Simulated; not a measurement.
# Structure of K₂SnBr₆

K₂SnBr₆, monoclinic, space group P2₁/c (No. 14); a = 7.392 Å, b = 7.577 Å, c = 12.761 Å and β = 125.0°. Cell and atoms were relaxed with PBEsol.

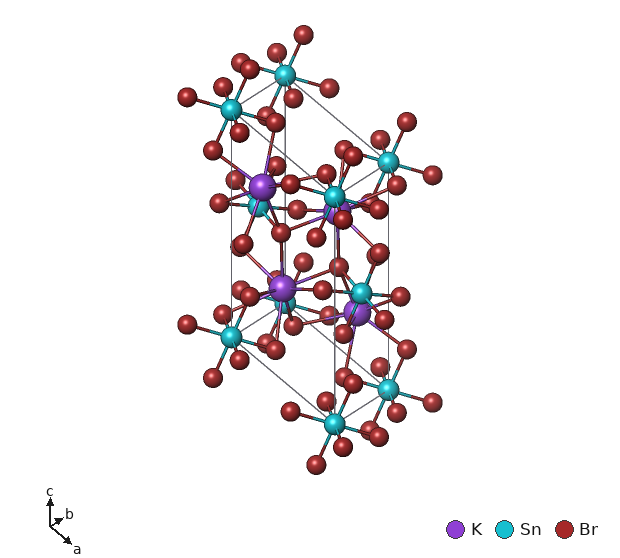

Thin lines mark the conventional cell. Atoms beyond the cell are drawn where they complete the neighbours of those inside.

Around each K lie eight Br, 3.31–3.58 Å away. Each Sn has six Br neighbours, 2.62–2.63 Å away, at the corners of an octahedron. No two SnBr₆ octahedra have an atom in common. The bonds link all atoms into one three-dimensional net.

With 2 formula units in a cell of 585.4 Å³ the density is 3.84 g/cm³. The run says nothing on whether this crystal structure is the stable one.

Run time: 6.7 min on 1 thread of Arm Neoverse V1, shared host (cell relaxation, PBEsol, K2SnBr6, 18 atoms, k-mesh 5×4×3, cutoff 420 eV).
